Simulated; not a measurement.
# H2O on MgO (Periclase) (100), part 2 of 4

Aim: for MgO (Periclase), cut and relax a (100) slab, then find where and how strongly H2O adsorbs.

DFT PBE+D3(BJ), scalar-relativistic, plane waves, PAW. Earlier steps stand in the parts before.

### 4 Start: H2O, top (O)

The COD entry's cell or inner coordinates are ideal or old and differ from later refinements, so a difference from it is no clean test against experiment.

File input.yaml:

```yaml
crystal:
  lattice:
    - [2.9755222689, 0.0, 0.0]
    - [0.0, 2.9755222689, 0.0]
    - [0.0, 0.0, 25.6920359218]
  atoms:
    - { symbol: Mg, position: [0.5, 0.5, 0.330841823] }
    - { symbol: O, position: [0.0, 0.0, 0.330841823] }
    - { symbol: Mg, position: [0.0, 0.0, 0.4127353709] }
    - { symbol: O, position: [0.5, 0.5, 0.4127353709] }
    - { symbol: Mg, position: [0.5, 0.5, 0.4949674119] }
    - { symbol: O, position: [0.0, 0.0, 0.4947406572] }
    - { symbol: Mg, position: [0.0, 0.0, 0.5763328988] }
    - { symbol: O, position: [0.5, 0.5, 0.5782907881] }
    - { symbol: O, position: [0.5, 0.5, 0.6397884446] }
    - { symbol: H, position: [0.6807690198, 0.7354406316, 0.6545790202] }
    - { symbol: H, position: [0.2066429287, 0.5452919223, 0.6545790202] }
basis:
  ecutwfc: 420
kpoints:
  mp_grid: { grid: [9, 9, 1] }
hamiltonian:
  xc: pbe
  dispersion: d3bj
scf:
  occupations: { method: gaussian, width: 0.05 }
output:
  forces: true
  eigenvalues: true
  write_density: true
  write_potential: true
  elf: true
  volumetric_format: npy
relax:
  adjacent_minimum: "off"
  f_tol: 0.03
  max_steps: 70
  constraints: [{ sites: [0, 1, 2, 3] }]
efield:
  axis: 3
  dipole_correction: true
```

On the command line:

```
> dft run input.yaml --threads 4 --pin off --max-ram 10240MiB --backend cpu --events-out ev --progress --plain --runs-dir out
```

Output:

```text
Warning: RAYON_NUM_THREADS=4 ignored (pool sized by the plan → 4); use --threads N
Engine: dft, aarch64-unknown-linux-gnu
Pseudopotentials: kind: paw
Pseudopotential: Mg, paw, valence charge 10, recommended cutoff 420 eV (normal), Mg.paw
Pseudopotential: O, paw, valence charge 6, recommended cutoff 420 eV (normal), O.paw
Pseudopotential: H, paw, valence charge 1, recommended cutoff 420 eV (normal), H.paw
Functional definition: PBE
  parameter kappa = 0.804
  parameter beta = 0.06672455060314922
  exchange = pbe_x(kappa = kappa, mu = beta*pi^2/3)
  correlation = pbe_c(beta = beta)
Crystal: 11 atoms, lattice volume = 227.470 Å³
Basis set: ecut = 420 eV, 4313 PW (Γ), exchange–correlation on 40×40×360 points (8 copies of the dense FFT grid, shifted against one another)
Bands: 47, of which v1, the nominal top of the filled ones, is band 36 counted from 1 (35 counted from 0)
Symmetry: 1 space group operations
Space group: P1 (ITA 1), of the structure as read, at distance tolerance 6.1e-5 Å
k-points: 41 of 81 (time reversal used)
Non-local potential: Mg, projectors of the file, l = 0: 3, l = 1: 2, l = 2: 1
Non-local potential: O, projectors of the file, l = 0: 2, l = 1: 2, l = 2: 1
Non-local potential: H, projectors of the file, l = 0: 2, l = 1: 1
PAW form: soft (Blöchl's): semilocal exchange-correlation on the pseudo side does not see the compensation charge
PAW one-centre angular grid: Mg, 110 points (default); XC on 64 Gauss nodes
PAW one-centre angular grid: O, 110 points (default); XC on 64 Gauss nodes
PAW one-centre angular grid: H, 110 points (default); XC on 64 Gauss nodes
Initial density: superposition of atomic densities (neutral atoms: chi_scale 0, normalization atom), corrected by the library's trained network
Initial wavefunctions: pseudopotential atomic-orbital guess
Functional: x = pbe(κ = 0.804, μ = 0.2195149727645171), c = pbe(β = 0.06672455060314922)
SCF iter   1: F=—  HF=-10570.374458 eV  |F-HF|=—  |Δ(HF+E_count)|=         —  Δρ=8.85e-3  dr2=2.50e-1  ethr=1.77e-3  p=-0.066 e·Å  D=-5.28e-2 V/Å  ΔV_dip=1.36 eV  dr2_dipole=8.15e-4  V_vac-E_F(+/−)=3.15/1.79 eV  ⟨swp⟩=10.0  Hψ=10286  notcnv=0  defer=86
efield: sawtooth ramp at fractional position 0.9427 (placed from the atoms, in the widest stretch of the axis that holds none; the zero of the levels goes with the place), width 0.1000; the density the first Hamiltonian is built on has a dipole p = -0.066 e·Å; the dipole correction subtracts the counter field D = -5.28e-2 V/Å, which shifts the + side's vacuum level by +1.36 eV against the − side's; the planar-averaged density in the ramp window peaks in size at 5.2e-5 e/Å³
preconditioner: auto → LDOS  [metal: Δε(μ)=0.037 eV  Ē_g=13.700 eV  σ=0.050 eV  W_gap=0.38  n_scr=46 (ndim 8)  ℏωp=15.2 eV  f_vac=0.572  D(μ)=3.09/eV (n_scr^D=12)  β→1.0]
SCF iter   2: F=—  HF=-10570.333329 eV  |F-HF|=—  |Δ(HF+E_count)|=   4.11e-2  Δρ=7.89e-3  dr2=5.65e-1  ethr=3.47e-4  p=-0.107 e·Å  D=-8.55e-2 V/Å  ΔV_dip=2.20 eV  dr2_dipole=2.83e-1  V_vac-E_F(+/−)=3.42/1.23 eV  ⟨swp⟩=3.5  Hψ=3380  notcnv=0  defer=192  recentre
SCF iter   3: F=—  HF=-10570.318928 eV  |F-HF|=—  |Δ(HF+E_count)|=   1.44e-2  Δρ=5.23e-3  dr2=7.73e-2  ethr=3.47e-4  p=-0.085 e·Å  D=-6.76e-2 V/Å  ΔV_dip=1.74 eV  dr2_dipole=5.12e-3  V_vac-E_F(+/−)=3.36/1.63 eV  ⟨swp⟩=2.5  Hψ=2229  notcnv=0  defer=192
SCF iter   4: F=—  HF=-10570.315706 eV  |F-HF|=—  |Δ(HF+E_count)|=   3.22e-3  Δρ=3.83e-3  dr2=3.01e-2  ethr=1.07e-4  p=-0.094 e·Å  D=-7.45e-2 V/Å  ΔV_dip=1.91 eV  dr2_dipole=1.54e-3  V_vac-E_F(+/−)=3.47/1.56 eV  ⟨swp⟩=2.3  Hψ=2383  notcnv=0  defer=185
SCF iter   5: F=—  HF=-10570.313930 eV  |F-HF|=—  |Δ(HF+E_count)|=   1.78e-3  Δρ=2.97e-3  dr2=1.65e-2  ethr=4.18e-5  p=-0.099 e·Å  D=-7.90e-2 V/Å  ΔV_dip=2.03 eV  dr2_dipole=6.53e-4  V_vac-E_F(+/−)=3.50/1.47 eV  ⟨swp⟩=2.0  Hψ=2741  notcnv=0  defer=204
SCF iter   6: F=—  HF=-10570.314565 eV  |F-HF|=—  |Δ(HF+E_count)|=   6.35e-4  Δρ=2.17e-3  dr2=8.39e-3  ethr=2.30e-5  p=-0.100 e·Å  D=-7.92e-2 V/Å  ΔV_dip=2.03 eV  dr2_dipole=2.71e-4  V_vac-E_F(+/−)=3.52/1.48 eV  ⟨swp⟩=2.0  Hψ=2597  notcnv=0  defer=204
SCF iter   7: F=—  HF=-10570.314381 eV  |F-HF|=—  |Δ(HF+E_count)|=   1.83e-4  Δρ=1.15e-3  dr2=2.34e-3  ethr=1.17e-5  p=-0.096 e·Å  D=-7.67e-2 V/Å  ΔV_dip=1.97 eV  dr2_dipole=3.27e-5  V_vac-E_F(+/−)=3.52/1.55 eV  ⟨swp⟩=2.1  Hψ=2627  notcnv=0  defer=204
SCF iter   8: F=—  HF=-10570.314644 eV  |F-HF|=—  |Δ(HF+E_count)|=   2.62e-4  Δρ=6.34e-4  dr2=9.65e-4  ethr=3.25e-6  p=-0.092 e·Å  D=-7.31e-2 V/Å  ΔV_dip=1.88 eV  dr2_dipole=1.60e-6  V_vac-E_F(+/−)=3.51/1.64 eV  ⟨swp⟩=2.2  Hψ=2762  notcnv=0  defer=204
SCF iter   9: F=—  HF=-10570.314610 eV  |F-HF|=—  |Δ(HF+E_count)|=   3.41e-5  Δρ=3.41e-4  dr2=4.09e-4  ethr=1.34e-6  p=-0.088 e·Å  D=-7.01e-2 V/Å  ΔV_dip=1.80 eV  dr2_dipole=7.89e-5  V_vac-E_F(+/−)=3.51/1.71 eV  ⟨swp⟩=2.2  Hψ=2815  notcnv=0  defer=202
SCF iter  10: F=—  HF=-10570.314606 eV  |F-HF|=—  |Δ(HF+E_count)|=   3.82e-6  Δρ=2.93e-4  dr2=3.09e-4  ethr=5.69e-7  p=-0.088 e·Å  D=-7.01e-2 V/Å  ΔV_dip=1.80 eV  dr2_dipole=5.13e-5  V_vac-E_F(+/−)=3.51/1.71 eV  ⟨swp⟩=2.0  Hψ=2135  notcnv=0  defer=202
SCF iter  11: F=—  HF=-10570.314639 eV  |F-HF|=—  |Δ(HF+E_count)|=   3.30e-5  Δρ=2.26e-4  dr2=1.88e-4  ethr=4.29e-7  p=-0.088 e·Å  D=-7.02e-2 V/Å  ΔV_dip=1.80 eV  dr2_dipole=3.90e-5  V_vac-E_F(+/−)=3.52/1.71 eV  ⟨swp⟩=1.7  Hψ=1775  notcnv=0  defer=202
SCF iter  12: F=—  HF=-10570.314641 eV  |F-HF|=—  |Δ(HF+E_count)|=   2.21e-6  Δρ=1.02e-4  dr2=3.41e-5  ethr=2.61e-7  p=-0.090 e·Å  D=-7.15e-2 V/Å  ΔV_dip=1.84 eV  dr2_dipole=1.55e-6  V_vac-E_F(+/−)=3.52/1.68 eV  ⟨swp⟩=2.0  Hψ=2572  notcnv=0  defer=202
SCF iter  13: F=-10570.314650 eV  HF=-10570.314650 eV  |F-HF|=6.79e-8  |Δ(HF+E_count)|=   8.78e-6  Δρ=5.60e-5  dr2=6.69e-6  ethr=3.12e-8  p=-0.090 e·Å  D=-7.15e-2 V/Å  ΔV_dip=1.84 eV  dr2_dipole=7.66e-8  V_vac-E_F(+/−)=3.52/1.68 eV  ⟨swp⟩=28.2  Hψ=22077  notcnv=0
SCF 1 converged in 13 iterations: F = -10570.314650 eV  dr2 = 6.69e-6
relax step   1: F+E_penalty+E_count = -10570.31464970 eV  Δ(F+E_penalty+E_count) = +0.000e0 eV  max|allowed force component| = 1.537e1 eV/Å  Δτ_max = 0.0000 Å  (13 SCF iters, dr2 threshold 2.25e-5 eV, accepted)
[... from here on, the SCF cycles and remarks between the steps are left out ...]
relax step   2: F+E_penalty+E_count = -10574.30738063 eV  Δ(F+E_penalty+E_count) = -3.993e0 eV  max|allowed force component| = 5.704e0 eV/Å  Δτ_max = 0.1907 Å  (7 SCF iters, dr2 threshold 1.00e-4 eV, accepted)
relax step   3: F+E_penalty+E_count = -10575.60477207 eV  Δ(F+E_penalty+E_count) = -1.297e0 eV  max|allowed force component| = 3.117e0 eV/Å  Δτ_max = 0.1981 Å  (6 SCF iters, dr2 threshold 1.00e-4 eV, accepted)
relax step   4: F+E_penalty+E_count = -10576.12236460 eV  Δ(F+E_penalty+E_count) = -5.176e-1 eV  max|allowed force component| = 2.271e0 eV/Å  Δτ_max = 0.2000 Å  (6 SCF iters, dr2 threshold 1.00e-4 eV, accepted)
relax step   5: F+E_penalty+E_count = -10576.41764282 eV  Δ(F+E_penalty+E_count) = -2.953e-1 eV  max|allowed force component| = 1.881e0 eV/Å  Δτ_max = 0.1949 Å  (5 SCF iters, dr2 threshold 1.00e-4 eV, accepted)
relax step   6: F+E_penalty+E_count = -10576.65668809 eV  Δ(F+E_penalty+E_count) = -2.390e-1 eV  max|allowed force component| = 1.385e0 eV/Å  Δτ_max = 0.1948 Å  (6 SCF iters, dr2 threshold 1.00e-4 eV, accepted)
relax step   7: F+E_penalty+E_count = -10576.81635629 eV  Δ(F+E_penalty+E_count) = -1.597e-1 eV  max|allowed force component| = 7.157e-1 eV/Å  Δτ_max = 0.1947 Å  (6 SCF iters, dr2 threshold 1.00e-4 eV, accepted)
relax step   8: F+E_penalty+E_count = -10576.89933892 eV  Δ(F+E_penalty+E_count) = -8.298e-2 eV  max|allowed force component| = 4.063e-1 eV/Å  Δτ_max = 0.1941 Å  (6 SCF iters, dr2 threshold 1.00e-4 eV, accepted)
relax step   9: F+E_penalty+E_count = -10576.94796406 eV  Δ(F+E_penalty+E_count) = -4.863e-2 eV  max|allowed force component| = 2.715e-1 eV/Å  Δτ_max = 0.1932 Å  (5 SCF iters, dr2 threshold 4.41e-5 eV, accepted)
relax step  10: F+E_penalty+E_count = -10576.98671653 eV  Δ(F+E_penalty+E_count) = -3.875e-2 eV  max|allowed force component| = 2.065e-1 eV/Å  Δτ_max = 0.2000 Å  (5 SCF iters, dr2 threshold 2.38e-5 eV, accepted)
relax step  11: F+E_penalty+E_count = -10577.02212252 eV  Δ(F+E_penalty+E_count) = -3.541e-2 eV  max|allowed force component| = 5.411e-1 eV/Å  Δτ_max = 0.1911 Å  (5 SCF iters, dr2 threshold 1.90e-5 eV, accepted)
relax step  12: F+E_penalty+E_count = -10577.05188224 eV  Δ(F+E_penalty+E_count) = -2.976e-2 eV  max|allowed force component| = 7.649e-1 eV/Å  Δτ_max = 0.1918 Å  (6 SCF iters, dr2 threshold 1.00e-4 eV, accepted)
relax step  13: F+E_penalty+E_count = -10577.08609120 eV  Δ(F+E_penalty+E_count) = -3.421e-2 eV  max|allowed force component| = 4.892e-1 eV/Å  Δτ_max = 0.2000 Å  (6 SCF iters, dr2 threshold 1.00e-4 eV, accepted)
relax step  14: F+E_penalty+E_count = -10577.11478052 eV  Δ(F+E_penalty+E_count) = -2.869e-2 eV  max|allowed force component| = 1.104e-1 eV/Å  Δτ_max = 0.1989 Å  (6 SCF iters, dr2 threshold 9.79e-5 eV, accepted)
relax step  15: F+E_penalty+E_count = -10577.13651583 eV  Δ(F+E_penalty+E_count) = -2.174e-2 eV  max|allowed force component| = 1.069e-1 eV/Å  Δτ_max = 0.1945 Å  (8 SCF iters, accepted)
relax step  16: F+E_penalty+E_count = -10577.15686146 eV  Δ(F+E_penalty+E_count) = -2.035e-2 eV  max|allowed force component| = 1.080e-1 eV/Å  Δτ_max = 0.1958 Å  (8 SCF iters, accepted)
relax step  17: F+E_penalty+E_count = -10577.17588618 eV  Δ(F+E_penalty+E_count) = -1.902e-2 eV  max|allowed force component| = 1.177e-1 eV/Å  Δτ_max = 0.1926 Å  (6 SCF iters, dr2 threshold 1.09e-5 eV, accepted)
relax step  18: F+E_penalty+E_count = -10577.18907384 eV  Δ(F+E_penalty+E_count) = -1.319e-2 eV  max|allowed force component| = 3.350e-1 eV/Å  Δτ_max = 0.1929 Å  (6 SCF iters, dr2 threshold 1.39e-5 eV, accepted)
relax step  19: F+E_penalty+E_count = -10577.21420479 eV  Δ(F+E_penalty+E_count) = -2.513e-2 eV  max|allowed force component| = 4.283e-1 eV/Å  Δτ_max = 0.1937 Å  (6 SCF iters, dr2 threshold 1.00e-4 eV, accepted)
relax step  20: F+E_penalty+E_count = -10577.24414421 eV  Δ(F+E_penalty+E_count) = -2.994e-2 eV  max|allowed force component| = 5.598e-1 eV/Å  Δτ_max = 0.1991 Å  (6 SCF iters, dr2 threshold 1.00e-4 eV, accepted)
relax step  21: F+E_penalty+E_count = -10577.27391255 eV  Δ(F+E_penalty+E_count) = -2.977e-2 eV  max|allowed force component| = 5.034e-1 eV/Å  Δτ_max = 0.1973 Å  (6 SCF iters, dr2 threshold 1.00e-4 eV, accepted)
relax step  22: F+E_penalty+E_count = -10577.29495499 eV  Δ(F+E_penalty+E_count) = -2.104e-2 eV  max|allowed force component| = 7.014e-1 eV/Å  Δτ_max = 0.1921 Å  (6 SCF iters, dr2 threshold 1.00e-4 eV, accepted)
relax step  23: F+E_penalty+E_count = -10577.30597352 eV  Δ(F+E_penalty+E_count) = -1.102e-2 eV  max|allowed force component| = 7.627e-1 eV/Å  Δτ_max = 0.1505 Å  (5 SCF iters, dr2 threshold 1.00e-4 eV, accepted)
relax step  24: F+E_penalty+E_count = -10577.23744817 eV  Δ(F+E_penalty+E_count) = +6.853e-2 eV  max|allowed force component| = 1.791e0 eV/Å  Δτ_max = 0.1810 Å  (6 SCF iters, dr2 threshold 1.00e-4 eV, rejected (line search))
relax step  25: F+E_penalty+E_count = -10577.31797389 eV  Δ(F+E_penalty+E_count) = -1.200e-2 eV  max|allowed force component| = 1.391e-1 eV/Å  Δτ_max = 0.0882 Å  (9 SCF iters, accepted)
relax step  26: F+E_penalty+E_count = -10577.32066580 eV  Δ(F+E_penalty+E_count) = -2.692e-3 eV  max|allowed force component| = 6.239e-2 eV/Å  Δτ_max = 0.1000 Å  (8 SCF iters, dr2 threshold 1.21e-6 eV, accepted)
relax step  27: F+E_penalty+E_count = -10577.32181604 eV  Δ(F+E_penalty+E_count) = -1.150e-3 eV  max|allowed force component| = 4.897e-2 eV/Å  Δτ_max = 0.0211 Å  (8 SCF iters, accepted)
relax step  28: F+E_penalty+E_count = -10577.32181021 eV  Δ(F+E_penalty+E_count) = +5.828e-6 eV  max|allowed force component| = 3.592e-2 eV/Å  Δτ_max = 0.0309 Å  (6 SCF iters, rejected (line search))
relax step  29: F+E_penalty+E_count = -10577.32198234 eV  Δ(F+E_penalty+E_count) = -1.663e-4 eV  max|allowed force component| = 2.767e-2 eV/Å  Δτ_max = 0.0150 Å  (6 SCF iters, accepted)
WARN: The output density's exchange-correlation potential varies sharply where the density is thin. Do not read a vacuum level from v_tot or v_xc, or from such a field of the output density. On a cell that repeats whose density bears no net charge and no dipole along the vacuum's axis use v_es (v_loc + v_h of the components); under efield.dipole_correction with no amplitude use v_es + v_field, which holds any external_charges[].barrier, or the levels of the report's work_function block, which leave it out; under a non-zero efield.amplitude the vacuum is tilted and has no level; on a cell that repeats and bears such a dipole with no correction it is tilted too, and efield.dipole_correction with no amplitude gives each side of its ramp a level where efield: is served; in a cell that repeats whose density bears a net charge (total_charge, or a fill off its count) it is curved and has none; of a slab under crystal.periodic whose density bears no net charge use v_es, which has a level on each side, short of where the two are joined; of another it falls or rises all the way out and has none; of a slab beside external_charges read slab_vacuum_level instead, which it has where they leave it neutral. The grid or the basis barely resolves most such structure, and the values can differ between equally converged runs; as a rule a tighter scf.convergence.dr2_threshold does not remove it. Where the density itself ripples (under the LDA too) a higher basis.ecutwfc lessens it. The files hold the spikes' plane waves up to the density's cutoff. Files: v_tot_of_output_density and the like, and their columns of v_z.tsv (output.write_potential); v_xc_of_output_density and the like, and their columns of v_comp_z.tsv (output.write_potential_components). Measured: with its Gaussian average of σ = 0.25 Å subtracted twice, the exchange-correlation potential is over 0.1 eV at 7 of the grid points where the equally averaged density (valence and model cores) is under 1e-3 e/Å³, and 0.157 eV at the most among them, at an averaged density of 2.3e-7 e/Å³. The input density's (outcome.potential() and, of a run that writes arrays, v_tot and v_xc) is over 0.1 eV, so measured, at 3 points of its own thin density, 0.105 eV at the most. See output.write_potential in the manual, Limitations
SCF converged after 6 iterations
Free energy (F): -10577.321982 eV
Harris-Foulkes:  -10577.321982 eV  (|F-HF|=9.78e-9)
Internal energy: -10577.321982 eV  (E = F + TS)
E sigma→0 (E₀):  -10577.321982 eV
Fermi energy:    1.507609 eV
Dipole field:    D = -0.016769 V/Å  (p = -0.021080 e·Å, saw-weighted, corrected)
Work function:   Φ+ = 3.5680 eV   Φ− = 3.1372 eV
Levels:          The Fermi level and band energies are counted from a zero that moves with the ramp; work functions are not
--- Per-component energies (eV) ---
  E_band       = -1771.844984
  E_kinetic    = 1222.745626
  E_local      = -95038.813561  (includes V_loc(G=0)·N_el)
  E_nonlocal   = 622.753102
  E_hartree    = 46182.523360
  E_xc         = -510.869835
  E_vxc        = -654.252843  (∫ρ·V_xc dr)
  E_paw        = -1960.230741  (= ΣΔE_a)
  E_vpaw       = -288.830859  (= ΣTr[D̂ρ^β])
  E_aug_tail   = 0.010117  (compensation charges beyond the density's cutoff)
  E_efield     = 0.000177  (sawtooth field / dipole correction)
  E_vefield    = -0.487914  (∫n·V_field dr)
  E_ewald      = 38906.577616
  E_disp       = -2.017843  (pairwise vdW)
  E_smearing   = -0.000000  (= −TS)
  E_closure    = -0.000000  (closes the sum)
  Σ components = -10577.321982   (vs F -10577.321982, Δ=0.00e0)
--- Forces (eV/Å), atoms counted from 1 ---
  atom   1  Mg    -0.00004471     0.00005269     0.40945675
  atom   2  O     -0.00007050     0.00008331    -0.53312735
  atom   3  Mg    -0.00089211     0.00116910     0.08241695
  atom   4  O     -0.00161433     0.00193991     0.04091886
  atom   5  Mg     0.00156484    -0.00094702    -0.00004940
  atom   6  O     -0.00063830    -0.00035291    -0.00036925
  atom   7  Mg     0.00074402    -0.00254015    -0.00352086
  atom   8  O      0.00051888    -0.00006122    -0.00282479
  atom   9  O      0.01157531    -0.02565732     0.02766871
  atom  10  H     -0.02189615     0.02208998    -0.01588302
  atom  11  H      0.01078384     0.00417426    -0.00481453
  max |Σ_I F_I| component: 1.28e-4 eV/Å
--- Band table (eV; the first three rows and the last of 41) ---
  k-point 0: bands = ["-72.9705", "-72.7086", "-72.4111", "-72.3791", "-39.8019", "-39.6730", "-39.6730", "-39.5074", "-39.4323", "-39.4277", "-39.1827", "-39.1531", "-39.1530", "-39.1337", "-39.1194", "-39.1194", "-20.4637", "-17.1900", "-16.7060", "-16.1892", "-15.9036", "-7.8212", "-3.8621", "-3.6245", "-2.9315", "-2.5162", "-1.6157", "-1.3147", "-1.3121", "-0.9403", "-0.9324", "-0.6356", "-0.5088", "-0.4949", "-0.2182", "-0.2129", "3.2281", "3.7181", "4.7953", "5.3368", "5.4813", "6.5134", "6.7290", "7.9938", "8.2154", "9.2952", "9.3822"]
[... 3 lines left out ...]
--- Relaxed structure (29 steps of the walk, 27 accepted, 0 SCFs on fresh bases) ---
  F+E_penalty+E_count = -10577.32198234 eV   max|allowed force component| = 2.767e-2 eV/Å
  atoms:
    - { symbol: Mg, position: [0.49999999999999994, 0.49999999999999994, 0.33084182300000003] }
    - { symbol: O, position: [0.0, 0.0, 0.33084182300000003] }
    - { symbol: Mg, position: [0.0, 0.0, 0.41273537090000006] }
    - { symbol: O, position: [0.49999999999999994, 0.49999999999999994, 0.41273537090000006] }
    - { symbol: Mg, position: [0.4999505380976471, 0.5001175125636109, 0.49485413843535264] }
    - { symbol: O, position: [-0.00035601733242851286, 0.0004086115076830849, 0.4948477735833213] }
    - { symbol: Mg, position: [0.004788133058291565, -0.0032605698877241156, 0.5769771803711218] }
    - { symbol: O, position: [0.4955962594030676, 0.5044047835707808, 0.57737529482842] }
    - { symbol: O, position: [0.864726796087289, 0.17681841916274071, 0.6620239409914972] }
    - { symbol: H, position: [0.629119349401724, 0.3302648566118924, 0.6401716724199434] }
    - { symbol: H, position: [0.7093542823965127, -0.06128215309609071, 0.68065406261614] }
```

Wall time 6.9 min (4 threads of Arm Neoverse V1, shared host); peak memory 0.77 GiB.

Step by step:

| step | E - E(step 1) (eV/cell) | largest force component (eV/Å) |
| --- | --- | --- |
| 1 | 0.0000 | 15.3701 |
| 2 | -3.9927 | 5.7042 |
| 3 | -5.2901 | 3.1167 |
| 4 | -5.8077 | 2.2713 |
| 5 | -6.1030 | 1.8810 |
| 6 | -6.3420 | 1.3853 |
| 7 | -6.5017 | 0.7157 |
| 8 | -6.5847 | 0.4063 |
| 9 | -6.6333 | 0.2715 |
| 10 | -6.6721 | 0.2065 |
| 11 | -6.7075 | 0.5411 |
| 12 | -6.7372 | 0.7649 |
| 13 | -6.7714 | 0.4892 |
| 14 | -6.8001 | 0.1104 |
| 15 | -6.8219 | 0.1069 |
| 16 | -6.8422 | 0.1080 |
| 17 | -6.8612 | 0.1177 |
| 18 | -6.8744 | 0.3350 |
| 19 | -6.8996 | 0.4283 |
| 20 | -6.9295 | 0.5598 |
| 21 | -6.9593 | 0.5034 |
| 22 | -6.9803 | 0.7014 |
| 23 | -6.9913 | 0.7627 |
| 24 | -6.9228 | 1.7908 |
| 25 | -7.0033 | 0.1391 |
| 26 | -7.0060 | 0.0624 |
| 27 | -7.0072 | 0.0490 |
| 28 | -7.0072 | 0.0359 |
| 29 | -7.0073 | 0.0277 |

Step 1 is the start. Steps 24, 28 were tried and not accepted.

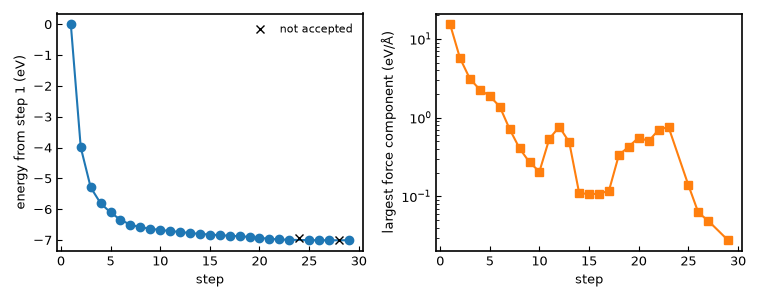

Energy and largest force along the relaxation.

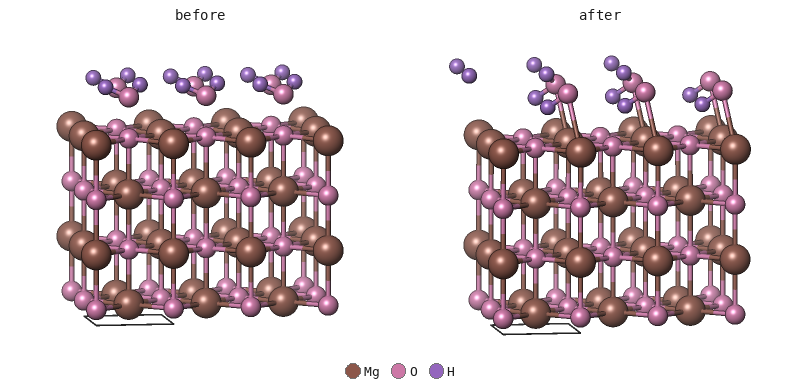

The structure before (left) and after (right) the relaxation, drawn at the same scale.

Read from this run: gap on the mesh 3.44 eV; ionisation potential 5.29 eV (top face), 4.86 eV (bottom face); electron affinity 1.85 eV (top face), 1.42 eV (bottom face); dipole along +c -0.021 e·Å per cell.

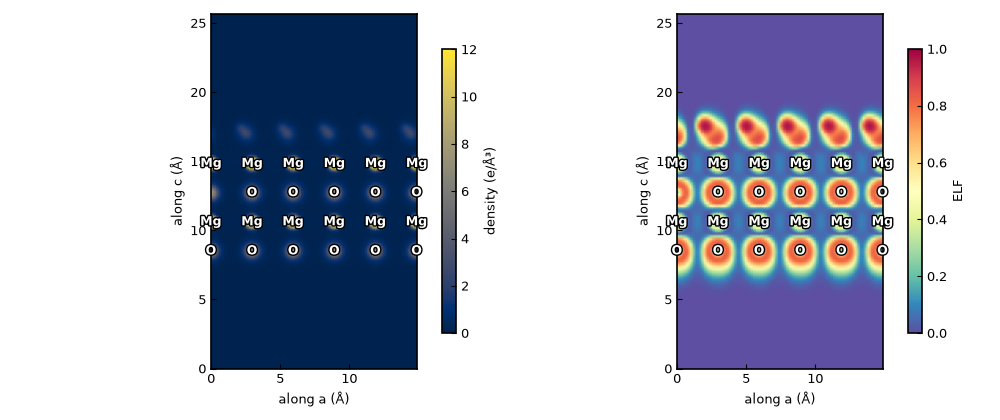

Density (left) and ELF (right) in a lattice plane of the grid's cell (edges 2.98 and 25.69 Å, at 0.000 of the third edge), which holds O and Mg. Only atoms in the plane are labelled; the density scale stops at 12.02 e/Å³. Both are smooth fields of the valence electrons: close to the nuclei they are not physical.

Outside the cores ELF peaks at 0.99 at H; 0.90 beside O, off the lines to its neighbours, 0.7 Å from O; 0.84 in the shell around O, 0.7 Å from O.

(Continued in part 3 of 4.)
